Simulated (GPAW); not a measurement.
# Ca3GeO (Pm-3m): the O K absorption edge, part 3 of 3

Aim: the near-edge shape at the O K edge of Ca3GeO (Pm-3m), and what the core hole does to it.

GPAW 26.7.0; X-ray absorption from dipole matrix elements to empty bands, plane-wave PAW LDA.

So far. Step 5 (Spectrum with XCH, O atom 5): Main maxima below 24 eV (height): 0.8 eV (1.96), 3.9 eV (2.90), 6.9 eV (1.19), 14.0 eV (1.01) and 21.2 eV (1.09).  Step 5 (Spectrum with XCH, O atom 5): The total-energy difference is 535.37 eV. One term is added: -8.83 eV, since the hole is spin-paired here and a spin-polarised one costs that much less in the free atom (computed apart). The photon energy is then 526.54 eV.

### 7. Spectrum with XCH, O atom 5

A smaller cell brings the holes closer; here they are 4.7 Å apart.

Changed against the first core-hole run: supercell atoms from 10 to 5.

The input, xas.py:

```python
import numpy as np
from ase import Atoms
from ase.parallel import parprint, paropen
from gpaw import GPAW, PW, FermiDirac, Mixer, MixerDif, setup_paths
from gpaw.test import gen
setup_paths.insert(0, '.')
gen('O', name='fch1s', xcname='LDA', corehole=(1, 0, 1), write_xml=True)
from gpaw.mpi import world
world.barrier()

atoms = Atoms('GeCa3O',
    cell=[[4.728, 0, 0],
     [0, 4.728, 0],
     [0, 0, 4.728]],
    scaled_positions=[[0, 0, 0],
     [0.5, 0, 0.5],
     [0, 0.5, 0.5],
     [0.5, 0.5, 0],
     [0.5, 0.5, 0.5]],
    pbc=True)
atoms.calc = calc = GPAW(legacy_gpaw=True, mode=PW(500, force_complex_dtype=True), xc='LDA', setups={4: 'fch1s'},
    kpts={'size': (5, 5, 5), 'gamma': True}, occupations=FermiDirac(0.1),
    charge=-1, mixer=Mixer(0.1, 5, 50), maxiter=150,
    convergence={'density': 0.0001, 'eigenstates': 1e-6}, txt='scf.txt')
energy = atoms.get_potential_energy() + calc.get_reference_energy()
ef = calc.get_fermi_level()
out = dict(energy=energy, fermi=ef, forces=atoms.get_forces().tolist())
parprint(f'all-electron energy {energy:.4f} eV, Fermi level {ef:.4f} eV')
ev = np.array([[calc.get_eigenvalues(k, s) for k in range(len(calc.get_ibz_k_points()))] for s in range(calc.get_number_of_spins())])
out['homo'], out['lumo'], out['counts'] = ev[ev < ef].max(), ev[ev > ef].min(), sorted(set((ev < ef).sum((0, 2)).tolist()))
out['filled'] = (ev[:, 0] < ef).sum(1).tolist()

from ase.units import Ha
from gpaw.xas import dipole_matrix_elements
nb = int(calc.get_number_of_electrons() / 2) + 66
top, nb = nb, nb + 8 + nb // 12
nscf = calc.fixed_density(kpts={'size': (7, 7, 7), 'gamma': True}, nbands=nb,
    convergence={'bands': top, 'eigenstates': 5e-3}, maxiter=60, txt='nscf.txt')
cell = atoms.cell.array
ops = [cell.T @ U.T @ np.linalg.inv(cell.T) for U in nscf.wfs.kd.symmetry.op_scc]
E = np.arange(-6, 34, 0.1)
fwhm = np.interp(E, [4, 25], [0.9, 3.5])
Y, X, zero, highest = 0, 0, 1e9, 1e9
for spin in range(nscf.get_number_of_spins()):
    wfs = nscf.wfs
    mine = wfs.bd.get_slice()  # this rank's bands
    A = dipole_matrix_elements(wfs.setups[4])
    eps = np.zeros((wfs.kd.nibzkpts, nb))
    d = np.zeros((3, A.shape[1], wfs.kd.nibzkpts, nb), complex)
    for kpt in wfs.kpt_u:
        if kpt.s == spin and 4 in kpt.P_ani:
            eps[kpt.k, mine] = kpt.eps_n * Ha
            d[:, :, kpt.k, mine] = (kpt.weight * wfs.nspins / 2) ** 0.5 * np.inner(A, kpt.P_ani[4])
    world.sum(eps)
    world.sum(d)
    T = np.einsum('amkn,bmkn->abkn', d, d.conj()).real
    T = sum(np.einsum('ai,ijkn,bj->abkn', R, T, R) for R in ops) / len(ops)
    empty = eps > ef
    zero, highest = min(zero, eps[empty].min()), min(highest, eps[:, top - 1].min())
    lines = [(eps, T, empty)] if spin == 0 else lines + [(eps, T, empty)]
for eps, T, empty in lines:
    f = np.einsum('aakn->akn', T).reshape(3, -1)
    x = eps.ravel() - zero
    w = np.interp(x, E, fwhm) / 2.35482
    g = np.exp(-0.5 * ((E[:, None] - x) / w) ** 2) / (w * (2 * np.pi) ** 0.5)
    Y = Y + (f * empty.ravel()) @ g.T
    X = X + (f * ~empty.ravel()) @ g.T
out.update(E=E.round(2).tolist(), xas=Y.tolist(), xes=X.tolist(), zero=zero, valid=highest - zero, nk=len(eps), nb=nb)
for i in range(0, len(E), 10):
    parprint(f'{E[i]:7.2f}', *(f'{v:10.3e}' for v in Y[:, i]))
import json
with paropen('out.json', 'w') as f:
    json.dump(out, f)
```

Started as:

```console
> OMP_NUM_THREADS=1 mpirun -n 4 gpaw python xas.py
```

Numbers of over 12 decimals in the logs are rounded to 6 here.

Output:

```text
Input parameters:
  charge: -1
  convergence: {density: 0.0001,
                eigenstates: 1e-06}
  kpts: {gamma: True,
         size: (5, 5, 5)}
  maxiter: 150
  mixer: {backend: pulay,
          beta: 0.1,
          method: separate,
          nmaxold: 5,
          weight: 50}
  mode: {ecut: 500.0,
         force_complex_dtype: True,
         name: pw}
  occupations: {fixmagmom: False,
[...]
*p    :    -0.067100
*d    :     0.000000
--------------------------------

Diagonalizing with gridspacing h=0.050

state   all-electron     PAW
-------------------------------
2s:      -1.594915    -1.596334
2p:      -1.067100    -1.073375
*d:                   -0.060686
*f:                   -0.013559
-------------------------------
all-electron energy -113935.5540 eV, Fermi level 7.1608 eV
[...]
32.00  4.594e-05  4.594e-05  4.594e-05
  33.00  4.359e-05  4.359e-05  4.359e-05
[key lines of the parts left out:]
Converged after 30 iterations.
Dipole moment: (-0.000000, -0.000000, -0.000000) |e|*Ang
Free energy:    -41.305855
Fermi level: 7.16079
```

Wall time 15 s (4 MPI ranks of Intel Xeon Platinum 8488C (Sapphire Rapids), shared host); peak memory 0.24 GiB; 60 s of CPU time.

```
E (eV)  first run  this run
  -2.0       0.00      0.00
  -1.0       0.00      0.01
   0.0       0.70      1.01
   1.0       1.90      1.50
   2.0       1.22      0.83
   3.0       1.10      1.78
   4.0       2.90      3.79
   5.0       1.78      0.45
   6.0       0.65      0.72
   7.0       1.18      0.99
   8.0       0.44      0.32
   9.0       0.29      0.33
  10.0       0.46      0.46
  11.0       0.59      0.68
  12.0       0.71      0.94
  13.0       0.90      1.08
  14.0       1.01      0.95
  15.0       0.92      0.80
  16.0       0.78      0.71
  17.0       0.71      0.73
  18.0       0.72      0.78
  19.0       0.81      0.90
  20.0       0.98      1.06
  21.0       1.08      1.10
  22.0       1.07      1.03
  23.0       1.04      0.98
  24.0       0.98      0.93
  25.0       0.90      0.87
```

Against the first run the r.m.s. difference is 32 %. The highest intensity below 16 eV goes from 3.9 eV (2.90) to 3.8 eV (4.07).

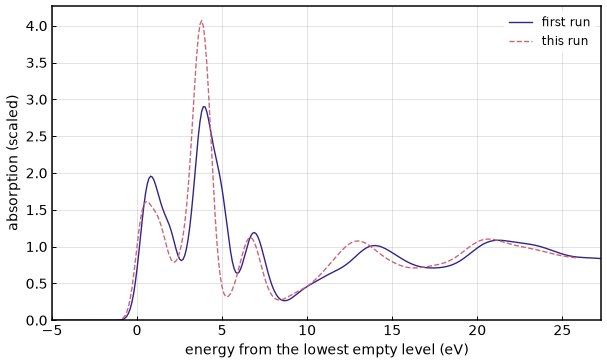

The effect of the change (supercell atoms from 10 to 5).

The photon energy of the zero moves by +0.09 eV.

### 8. What the core hole does

Both curves are counted from their own zero, so only the shift of weight within the empty states shows.

```
E (eV)  no hole   XCH
  -2.0     0.00  0.00
  -1.0     0.00  0.00
   0.0     0.01  0.70
   1.0     0.69  1.90
   2.0     1.49  1.22
   3.0     1.10  1.10
   4.0     0.82  2.90
   5.0     2.50  1.78
   6.0     2.53  0.65
   7.0     1.29  1.18
   8.0     1.63  0.44
   9.0     0.74  0.29
  10.0     0.39  0.46
  11.0     0.45  0.59
  12.0     0.54  0.71
  13.0     0.69  0.90
  14.0     0.85  1.01
  15.0     0.94  0.92
  16.0     0.84  0.78
  17.0     0.69  0.71
  18.0     0.66  0.72
  19.0     0.69  0.81
  20.0     0.72  0.98
  21.0     0.82  1.08
  22.0     0.90  1.07
  23.0     0.91  1.04
  24.0     0.92  0.98
  25.0     0.93  0.90
  26.0     0.90  0.86
```

With each curve scaled to its own mean, the area from −2 to 6 eV with the hole is 9.8 against 8.0, and the centre of weight from −1 to 20 eV moves by -0.4 eV: the hole pulls the absorber's empty states down.

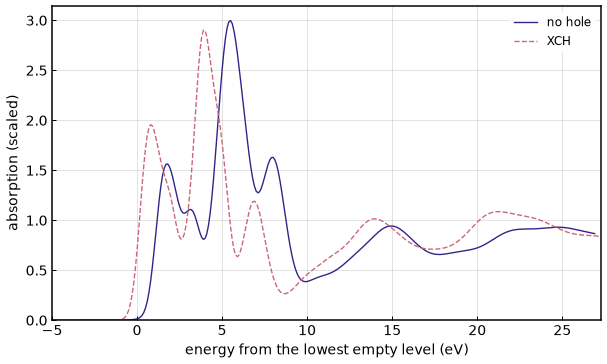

The O K edge with and without the core hole, each from its own zero; the highest intensity below 16 eV lies at 3.9 eV with the hole.

### 9. Results

```json
{
  "absorber and edge": "O K, atom 5 of the ground-state input (counted from 1)",
  "surroundings": "6 Ca at 2.36 Å (octahedral, site symmetry m-3m)",
  "highest intensity below 16 eV": "3.9 eV above the zero, height 2.90",
  "photon energy of the zero, with the added terms": "526.5 eV (raw 535.4 eV; LDA puts this hole about 4 eV below PBE, itself good to a few eV)"
}
```

**Reading.** The O K edge of atom 5, with 6 Ca at 2.36 Å (octahedral, site symmetry m-3m), has its highest intensity of the first 16 eV at 3.9 eV above the zero, near 530 eV in photon energy (LDA puts this hole about 4 eV below PBE, itself good to a few eV), 2.9 times the mean level of the first 20 eV (Gaussian full width 0.9 eV up to 4 eV, rising linearly to 3.5 eV at 25 eV). With each curve scaled to its own mean, the area from −2 to 6 eV with the hole is 9.8 against 8.0, and the centre of weight from −1 to 20 eV moves by -0.4 eV: the hole pulls the absorber's empty states down. Changing the supercell atoms from 10 to 5 alters the shape by 32 % r.m.s., so the choice matters here. The unit cell's mesh shows no gap over 0.35 eV. That is right for a metallic compound; for a small-gap or correlated insulator it would be the fault of the functional or of the assumed magnetic order, and the hole would be screened too well. The structure is a published determination, not relaxed.

[Banner, clock and machine lines of the logs are left out without a mark of their own.]

[Logs are printed without paths, hosts, clocks, repeated set-up lines and the standing remarks that a program may print on its own settings, such as how far it seeks lower states.]

[Hosts, paths, dates, database ids (printed as entryN), source tags and the programs' standing remarks are cut or masked in the printed files.]

[Lists of maxima count a maximum above −3 eV only where it reaches 4 % of the highest in the window and stands out from its surroundings by 2 % of it (1.5 % where it reaches 55 %); shoulders and weaker maxima are passed over, and of the rest the first, up to two pre-edge ones and the few strongest are named.]
